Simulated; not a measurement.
# BGeNH (quartet): correlated methods under varied settings at a displaced geometry (v1)

Aim: run BGeNH (quartet) at one geometry under a spread of methods and options, and see what each costs and gives.

The runs use an electronic-structure code, Gaussian basis; the settings change from run to run.

27 further runs of the same task are left out: 14 that didn't finish, 13 set aside as unsound or not needed. Runs told in other sessions of the task aren't counted.

### Step 1. What is computed

The geometry is a PBE0/def2-TZVP stationary point (not a proven minimum) with its atoms shifted at random (size 0.040 Å). No spin-orbit coupling is included. The filled d shell of Ge may be among the frozen orbitals whatever the setting's name suggests.

4 atoms, charge 0, spin multiplicity 4.

Atoms are counted from 1 here; the program's logs count them from 0.

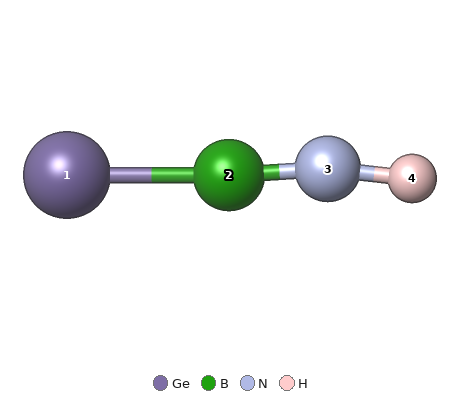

The geometry (germanium purple, boron green, nitrogen light blue, hydrogen pink); atoms are numbered from 1 in the order of the file.

### Step 2. BCCD(T) on ROHF/cc-pVDZ

in.yaml reads:

```yaml
crystal:
  periodic: [false, false, false]
  atoms:
    - {symbol: Ge, position_ang: [0.002337, -0.001845, -2.325178]}
    - {symbol: B, position_ang: [0.001504, -0.017987, -0.363374]}
    - {symbol: N, position_ang: [0.049468, 0.041323, 0.833460]}
    - {symbol: H, position_ang: [-0.053309, -0.021491, 1.855093]}
basis:
  gaussian: {orbitals: cc-pVDZ, fitting: {mean_field: def2-universal-jkfit}}
magnetization: {spin_polarized: false, initial_magnetization: 3}
correlation: {method: bccd_t, electrons: outside_noble_gas}
```

Run with:

```bash
$ dft run in.yaml --threads 1 --pin off --events-out ev --progress --plain --max-ram 2393MiB
```

The program printed, shortened:

```text
Functional definition: HF
  name "HF"
  cite "Fock, Z. Phys. 61, 126 (1930) doi:10.1007/BF01340294"
  parent pbe
[...]
436 factors; integrals over basis functions are off by at most 1.9e-1 eV
[...]
mean field -58640.04698178 eV, -2154.9819789288 hartree, gradient 2.7e-6 eV, S^2 3.750000; 5 other end points of the search recorded, 0 dependent functions left out
[...]
determinant -58640.04698178 eV, -2154.9819789288 hartree, with singles and doubles -58648.24187914 eV, -2155.2831358521 hartree
determinant -58637.84479142 eV, -2154.9010499258 hartree, with singles and doubles -58645.62697933 eV, -2155.1870400565 hartree
determinant -58637.79802674 eV, -2154.8993313557 hartree, with singles and doubles -58645.64565807 eV, -2155.1877264878 hartree
16 core orbitals not correlated: weight in the atoms' cores, before any rotation towards them, 1.000 or more for the frozen orbitals, at most 0.000 for the correlated occupied ones
reference -58640.04698178 eV, -2154.9819789288 hartree; 8, 5 occupied and 36, 39 virtual orbitals, 436 factors
second order -7.59815840 eV of doubles, -0.01569377 eV of singles
cycle   1  -8.16806893 eV  change    2.7e-2 eV  update   1.5e-2
[...]
cycle   9  -8.17091992 eV  change   -6.7e-6 eV  update   1.5e-5
perturbative correction -0.35480224 eV, -0.0130387419 hartree
Total energy: -58648.57270394 eV, -2155.2952934394 hartree
```

Wall time 12 s (1 thread of Arm Neoverse V1, shared host).

From the report: correlation -8.5257 eV; largest double amplitude 0.05.

### Step 3. NEVPT4(SD)(9,8)/STO-3G

in.yaml, as its differences from that of step 2:

```diff
@@ -8,4 +8,4 @@
 basis:
-  gaussian: {orbitals: cc-pVDZ, fitting: {mean_field: def2-universal-jkfit}}
+  gaussian: {orbitals: STO-3G}
 magnetization: {spin_polarized: false, initial_magnetization: 3}
-correlation: {method: bccd_t, electrons: outside_noble_gas}
+correlation: {method: fic_nevpt4_sd, electrons: outside_noble_gas, active_space: {window: {electrons: 9, orbitals: 8}}}
```

Launched as before.

The program printed:

```text
Functional definition: HF
  name "HF"
  cite "Fock, Z. Phys. 61, 126 (1930) doi:10.1007/BF01340294"
  parent pbe
  exchange = exact_x
  correlation = 0
316 factors; integrals over basis functions are off by at most 7.0e-5 eV
mean field evaluation 1: about -57966.9429 eV, gradient 2.2e1 eV
mean field evaluation 2: about -57966.9584 eV, gradient 2.2e1 eV
mean field evaluation 4: about -57969.4758 eV, gradient 2.3e0 eV
mean field evaluation 8: about -57969.5805 eV, gradient 4.2e-2 eV
mean field -57969.58056384 eV, -2130.3427925283 hartree, gradient 1.7e-6 eV, S^2 3.750000; 0 other end points of the search recorded, 0 dependent functions left out
reference -57969.58056384 eV, -2130.3427925283 hartree; 24, 21 occupied and 5, 8 virtual orbitals, 316 factors
state -57971.48070952 eV, -2130.4126215941 hartree
state -57971.48070952 eV, -2130.4126215941 hartree; corrected -57973.47461095 eV, -2130.4858961199 hartree
Total energy: -57973.47461095 eV, -2130.4858961199 hartree
```

Run time: 4.3 s. Hardware: 1 thread of Arm Neoverse V1, shared host.

From the report: 1,568 determinants; active occupations 1.99, 1.95, 1.95, 1.00, 1.00, 1.00, 0.05, 0.05.

### Step 4. HF (UHF)/cc-pVDZ

in.yaml reads:

```yaml
crystal:
  periodic: [false, false, false]
  atoms:
    - {symbol: Ge, position_ang: [0.002337, -0.001845, -2.325178]}
    - {symbol: B, position_ang: [0.001504, -0.017987, -0.363374]}
    - {symbol: N, position_ang: [0.049468, 0.041323, 0.833460]}
    - {symbol: H, position_ang: [-0.053309, -0.021491, 1.855093]}
basis:
  gaussian: {orbitals: cc-pVDZ}
magnetization: {spin_polarized: true, initial_magnetization: 3}
hamiltonian: {xc: hf}
output: {forces: true, orbitals: {seedname: orbitals}}
```

Same command.

The program printed, shortened:

```text
Functional definition: HF
  name "HF"
  cite "Fock, Z. Phys. 61, 126 (1930) doi:10.1007/BF01340294"
  parent pbe
[...]
642 factors; integrals over basis functions are off by at most 1.2e-3 eV
[...]
mean field -58640.10050885 eV, -2154.9839460127 hartree, gradient 2.6e-5 eV, S^2 3.755472; 0 other end points of the search recorded, 0 dependent functions left out
[...]
reference -58640.10050885 eV, -2154.9839460127 hartree; 24, 21 occupied and 36, 39 virtual orbitals, 642 factors
Total energy: -58640.10050885 eV, -2154.9839460127 hartree
Atom 0 at     0.002337    -0.001845    -2.325178 Å, force    -0.019832    -0.038908    -0.713374 eV/Å
Atom 1 at     0.001504    -0.017987    -0.363374 Å, force     0.027430     0.028909    -2.398269 eV/Å
Atom 2 at     0.049468     0.041323     0.833460 Å, force    -0.338463    -0.204066     5.244246 eV/Å
Atom 3 at    -0.053309    -0.021491     1.855093 Å, force     0.330865     0.214065    -2.132602 eV/Å
Dipole moment:    -0.045366    -0.033231    -0.016095 e Å
```

Run time: 2.3 s. Hardware: 1 thread of Arm Neoverse V1, shared host.

From the report: ⟨S²⟩ of the determinant 3.755 (pure quartet: 3.75).

### Step 5. CISD/cc-pVDZ

in.yaml, as its differences from that of step 4:

```diff
@@ -9,4 +9,6 @@
   gaussian: {orbitals: cc-pVDZ}
-magnetization: {spin_polarized: true, initial_magnetization: 3}
-hamiltonian: {xc: hf}
-output: {forces: true, orbitals: {seedname: orbitals}}
+magnetization: {spin_polarized: false, initial_magnetization: 3}
+hamiltonian: {pseudopotentials: {relativity: scalar}}
+correlation: {active_space: {ras: {orbitals: [5, 3, 36], electrons: 13, max_holes: 2, max_particles: 2}, fixed_orbitals: true}}
+scf: {lower_state_search: off}
+output: {forces: true}
```

Same command.

The program printed, shortened:

```text
Functional definition: HF
  name "HF"
  cite "Fock, Z. Phys. 61, 126 (1930) doi:10.1007/BF01340294"
  parent pbe
[...]
642 factors; integrals over basis functions are off by at most 1.2e-3 eV
[...]
mean field -59106.69615626 eV, -2172.1310197848 hartree, gradient 8.6e-6 eV, S^2 3.750000; 0 other end points of the search recorded, 0 dependent functions left out
reference -59106.69615626 eV, -2172.1310197848 hartree; 24, 21 occupied and 36, 39 virtual orbitals, 642 factors
state -59114.17655229 eV, -2172.4059192685 hartree
[...]
Total energy: -59114.17655229 eV, -2172.4059192685 hartree
Relativity: scalar
Atom 0 at     0.002337    -0.001845    -2.325178 Å, force    -0.014314    -0.031770    -0.661063 eV/Å
Atom 1 at     0.001504    -0.017987    -0.363374 Å, force    -0.054306    -0.070897    -3.963152 eV/Å
Atom 2 at     0.049468     0.041323     0.833460 Å, force    -0.196647    -0.069761     6.180669 eV/Å
Atom 3 at    -0.053309    -0.021491     1.855093 Å, force     0.265267     0.172427    -1.556454 eV/Å
Dipole moment:    -0.038621    -0.026701     0.080796 e Å
Checks for a lower state left out: starts, cluster_reference, orbital_swaps, neighbouring_geometries, increment
```

It took 24 s on 1 thread of Arm Neoverse V1, shared host; peak memory 0.27 GiB.

From the report: 428,374 determinants.

### Step 6. BCCD on ROHF/cc-pVDZ

in.yaml, as its differences from that of step 5:

```diff
@@ -10,5 +10,4 @@
 magnetization: {spin_polarized: false, initial_magnetization: 3}
-hamiltonian: {pseudopotentials: {relativity: scalar}}
-correlation: {active_space: {ras: {orbitals: [5, 3, 36], electrons: 13, max_holes: 2, max_particles: 2}, fixed_orbitals: true}}
-scf: {lower_state_search: off}
+correlation: {method: bccd, electrons: outside_noble_gas}
+accuracy: high
 output: {forces: true}
```

Same command.

The program printed, shortened:

```text
Functional definition: HF
  name "HF"
  cite "Fock, Z. Phys. 61, 126 (1930) doi:10.1007/BF01340294"
  parent pbe
[...]
1173 factors; integrals over basis functions are off by at most 4.7e-9 eV
[...]
mean field -58640.04918578 eV, -2154.9820599244 hartree, gradient 9.5e-8 eV, S^2 3.750000; 4 other end points of the search recorded, 0 dependent functions left out
[...]
determinant -58640.04918578 eV, -2154.9820599244 hartree, with singles and doubles -58648.24324510 eV, -2155.2831860505 hartree
determinant -58637.84727554 eV, -2154.9011412157 hartree, with singles and doubles -58645.62834633 eV, -2155.1870902930 hartree
16 core orbitals not correlated: weight in the atoms' cores, before any rotation towards them, 1.000 or more for the frozen orbitals, at most 0.000 for the correlated occupied ones
reference -58640.04918578 eV, -2154.9820599244 hartree; 8, 5 occupied and 36, 39 virtual orbitals, 1173 factors
second order -7.59793686 eV of doubles, -0.01569294 eV of singles
cycle   1  -8.16721975 eV  change    2.7e-2 eV  update   1.5e-2
[...]
cycle  24  -8.17006345 eV  change   1.5e-10 eV  update   1.1e-9
[...]
Total energy: -58648.21924922 eV, -2155.2823042182 hartree
Atom 0 at     0.002337    -0.001845    -2.325178 Å, force    -0.012731    -0.027561    -0.881603 eV/Å
Atom 1 at     0.001504    -0.017987    -0.363374 Å, force    -0.081276    -0.106934    -4.296010 eV/Å
Atom 2 at     0.049468     0.041323     0.833460 Å, force    -0.146417    -0.022738     6.496060 eV/Å
Atom 3 at    -0.053309    -0.021491     1.855093 Å, force     0.240424     0.157233    -1.318448 eV/Å
Dipole moment:    -0.036773    -0.024788     0.101506 e Å
```

Run time: 35 s. Hardware: 1 thread of Arm Neoverse V1, shared host; peak memory 0.41 GiB.

From the report: correlation -8.1701 eV; largest double amplitude 0.05.

### Step 7. NEVPT2(3,10)/6-31G

in.yaml, as its differences from that of step 6:

```diff
@@ -8,6 +8,5 @@
 basis:
-  gaussian: {orbitals: cc-pVDZ}
+  gaussian: {orbitals: 6-31G}
 magnetization: {spin_polarized: false, initial_magnetization: 3}
-correlation: {method: bccd, electrons: outside_noble_gas}
+correlation: {method: sc_nevpt2, electrons: outside_noble_gas, active_space: {window: {electrons: 3, orbitals: 10}, states: [{multiplicity: 4, weights: [1, 0.5, 1]}]}}
 accuracy: high
-output: {forces: true}
```

Same command.

The program printed, shortened:

```text
Functional definition: HF
  name "HF"
  cite "Fock, Z. Phys. 61, 126 (1930) doi:10.1007/BF01340294"
  parent pbe
[...]
900 factors; integrals over basis functions are off by at most 5.2e-9 eV
[...]
mean field -58630.96386310 eV, -2154.6481804741 hartree, gradient 7.7e-8 eV, S^2 3.750000; 4 other end points of the search recorded, 0 dependent functions left out
reference -58630.96386310 eV, -2154.6481804741 hartree; 24, 21 occupied and 25, 28 virtual orbitals, 900 factors
state -58631.02080808 eV, -2154.6502731636 hartree
state -58624.67528197 eV, -2154.4170793803 hartree
state -58624.66819597 eV, -2154.4168189745 hartree
state -58631.02080808 eV, -2154.6502731636 hartree; corrected -58635.80093652 eV, -2154.8259396437 hartree
state -58624.67528197 eV, -2154.4170793803 hartree; corrected -58629.61493976 eV, -2154.5986084558 hartree
state -58624.66819597 eV, -2154.4168189745 hartree; corrected -58629.60712416 eV, -2154.5983212380 hartree
an earlier search ended where averaged states of different weights were degenerate, so these states were given the mean of their weights and the orbitals were optimised with it; in the result, neighbours among these states lie up to 7.1e-3 eV apart
Total energy: -58632.08699378 eV, -2154.6894547656 hartree
```

Run time: 34 s. Hardware: 1 thread of Arm Neoverse V1, shared host.

From the report: 120 determinants; active occupations (of the averaged states) 1.00, 0.70, 0.70, 0.60, 0.00, 0.00, 0.00, 0.00, 0.00, 0.00.

### Step 8. MP2 on UHF/cc-pVDZ

in.yaml reads:

```yaml
crystal:
  periodic: [false, false, false]
  atoms:
    - {symbol: Ge, position_ang: [0.002337, -0.001845, -2.325178]}
    - {symbol: B, position_ang: [0.001504, -0.017987, -0.363374]}
    - {symbol: N, position_ang: [0.049468, 0.041323, 0.833460]}
    - {symbol: H, position_ang: [-0.053309, -0.021491, 1.855093]}
basis:
  gaussian: {orbitals: cc-pVDZ}
magnetization: {spin_polarized: true, initial_magnetization: 3}
hamiltonian: {pseudopotentials: {relativity: scalar}}
correlation: {method: mp2, electrons: outside_noble_gas}
```

Launched as before.

The program printed, shortened:

```text
Functional definition: HF
  name "HF"
  cite "Fock, Z. Phys. 61, 126 (1930) doi:10.1007/BF01340294"
  parent pbe
[...]
642 factors; integrals over basis functions are off by at most 1.2e-3 eV
[...]
mean field -59106.74926519 eV, -2172.1329715019 hartree, gradient 3.8e-6 eV, S^2 3.755097; 4 other end points of the search recorded, 0 dependent functions left out
16 core orbitals not correlated: weight in the atoms' cores, before any rotation towards them, 0.999 or more for the frozen orbitals, at most 0.000 for the correlated occupied ones
reference -59106.74926519 eV, -2172.1329715019 hartree; 8, 5 occupied and 36, 39 virtual orbitals, 642 factors
second order -7.59265827 eV of doubles, -0.00000000 eV of singles
Total energy: -59114.34192345 eV, -2172.4119965467 hartree
Relativity: scalar
```

Wall time 4.4 s (1 thread of Arm Neoverse V1, shared host).

From the report: ⟨S²⟩ of the determinant 3.755 (pure quartet: 3.75).

### Step 9. CCSD on ROHF/6-31G

in.yaml reads:

```yaml
crystal:
  periodic: [false, false, false]
  atoms:
    - {symbol: Ge, position_ang: [0.002337, -0.001845, -2.325178]}
    - {symbol: B, position_ang: [0.001504, -0.017987, -0.363374]}
    - {symbol: N, position_ang: [0.049468, 0.041323, 0.833460]}
    - {symbol: H, position_ang: [-0.053309, -0.021491, 1.855093]}
basis:
  gaussian: {orbitals: 6-31G}
magnetization: {spin_polarized: false, initial_magnetization: 3}
correlation: {method: ccsd, electrons: all}
scf: {omitted_lower_state_checks: [cluster_reference]}
```

Same command.

The program printed, shortened:

```text
Functional definition: HF
  name "HF"
  cite "Fock, Z. Phys. 61, 126 (1930) doi:10.1007/BF01340294"
  parent pbe
[...]
540 factors; integrals over basis functions are off by at most 3.1e-4 eV
[...]
mean field -58630.96371229 eV, -2154.6481749320 hartree, gradient 2.8e-6 eV, S^2 3.750000; 4 other end points of the search recorded, 0 dependent functions left out
reference -58630.96371229 eV, -2154.6481749320 hartree; 24, 21 occupied and 25, 28 virtual orbitals, 540 factors
second order -10.79286011 eV of doubles, -0.01808286 eV of singles
cycle   1  -10.15299324 eV  change    6.6e-1 eV  update   9.7e-2
[...]
cycle  10  -10.64811481 eV  change    3.3e-5 eV  update   3.5e-5
Total energy: -58641.61182710 eV, -2155.0394859338 hartree
Checks for a lower state left out: cluster_reference
```

Wall time 8 s (1 thread of Arm Neoverse V1, shared host).

From the report: correlation -10.6481 eV; T1 0.014; largest double amplitude 0.06.

### Step 10. BCCD(T) on UHF/cc-pVDZ

in.yaml reads:

```yaml
crystal:
  periodic: [false, false, false]
  atoms:
    - {symbol: Ge, position_ang: [0.002337, -0.001845, -2.325178]}
    - {symbol: B, position_ang: [0.001504, -0.017987, -0.363374]}
    - {symbol: N, position_ang: [0.049468, 0.041323, 0.833460]}
    - {symbol: H, position_ang: [-0.053309, -0.021491, 1.855093]}
basis:
  gaussian: {orbitals: cc-pVDZ}
magnetization: {spin_polarized: true, initial_magnetization: 3}
correlation: {method: bccd_t, electrons: outside_noble_gas, diis_vectors: 1}
scf: {lower_state_search: light}
output: {forces: true}
```

Same command.

The program printed, shortened:

```text
Functional definition: HF
  name "HF"
  cite "Fock, Z. Phys. 61, 126 (1930) doi:10.1007/BF01340294"
  parent pbe
[...]
642 factors; integrals over basis functions are off by at most 1.2e-3 eV
[...]
mean field -58640.10050885 eV, -2154.9839460127 hartree, gradient 3.0e-6 eV, S^2 3.755472; 6 other end points of the search recorded, 0 dependent functions left out
determinant -58640.10050885 eV, -2154.9839460127 hartree, with singles and doubles -58648.26391374 eV, -2155.2839456090 hartree
determinant -58638.07652717 eV, -2154.9095660578 hartree, with singles and doubles -58645.63862895 eV, -2155.1874681723 hartree
determinant -58638.06858312 eV, -2154.9092741191 hartree, with singles and doubles -58645.63824054 eV, -2155.1874538984 hartree
determinant -58638.06785667 eV, -2154.9092474226 hartree, with singles and doubles -58645.64672375 eV, -2155.1877656508 hartree
16 core orbitals not correlated: weight in the atoms' cores, before any rotation towards them, 0.999 or more for the frozen orbitals, at most 0.000 for the correlated occupied ones
reference -58640.10050885 eV, -2154.9839460127 hartree; 8, 5 occupied and 36, 39 virtual orbitals, 642 factors
second order -7.58097389 eV of doubles, -0.00000000 eV of singles
cycle   1  -8.13601897 eV  change    2.7e-2 eV  update   1.5e-2
[...]
cycle  19  -8.13918810 eV  change   -3.9e-7 eV  update   9.5e-7
perturbative correction -0.35424415 eV, -0.0130182326 hartree
[...]
Total energy: -58648.59394111 eV, -2155.2960738909 hartree
Atom 0 at     0.002337    -0.001845    -2.325178 Å, force    -0.011089    -0.025206    -0.881180 eV/Å
Atom 1 at     0.001504    -0.017987    -0.363374 Å, force    -0.115003    -0.146710    -4.874575 eV/Å
Atom 2 at     0.049468     0.041323     0.833460 Å, force    -0.098263     0.025795     6.986940 eV/Å
Atom 3 at    -0.053309    -0.021491     1.855093 Å, force     0.224355     0.146121    -1.231186 eV/Å
Dipole moment:    -0.035449    -0.023413     0.120857 e Å
```

It took 29 s on 1 thread of Arm Neoverse V1, shared host; peak memory 0.28 GiB.

From the report: ⟨S²⟩ of the determinant 3.755 (pure quartet: 3.75); correlation -8.4934 eV; largest double amplitude 0.05.

### Step 11. All runs side by side

| level | correlated | functions | energy (eV) | time |
| --- | --- | --- | --- | --- |
| BCCD(T) on ROHF/cc-pVDZ | outside noble gas | 60 | -58648.5727 | 12 s |
| NEVPT4(SD)(9,8)/STO-3G | outside noble gas | 29 | -57973.4746 | 4.3 s |
| HF (UHF)/cc-pVDZ |  | 60 | -58640.1005 | 2.3 s |
| CISD/cc-pVDZ (relativity set) | outside noble gas | 60 | -59114.1766 | 24 s |
| BCCD on ROHF/cc-pVDZ | outside noble gas | 60 | -58648.2192 | 35 s |
| NEVPT2(3,10)/6-31G (mean of several states) | outside noble gas | 49 | -58632.0870 | 34 s |
| MP2 on UHF/cc-pVDZ (relativity set) | outside noble gas | 60 | -59114.3419 | 4.4 s |
| CCSD on ROHF/6-31G | all | 49 | -58641.6118 | 8 s |
| BCCD(T) on UHF/cc-pVDZ | outside noble gas | 60 | -58648.5939 | 29 s |

### Step 12. Results

```
quantity                       value
    runs                           9
quickest     HF (UHF)/cc-pVDZ, 2.3 s
 slowest  BCCD on ROHF/cc-pVDZ, 35 s
```

In words: Total energies in different bases, with other cores or another treatment of relativity can't be set against each other. «valence» and «outside noble gas» are the program's key words; the logs give how many orbitals each freezes, and for Ga to Kr the 3d shell needn't follow the word's plain sense. BCCD on ROHF/cc-pVDZ took 15 times as long as HF (UHF)/cc-pVDZ; the jobs differ in more than the method.
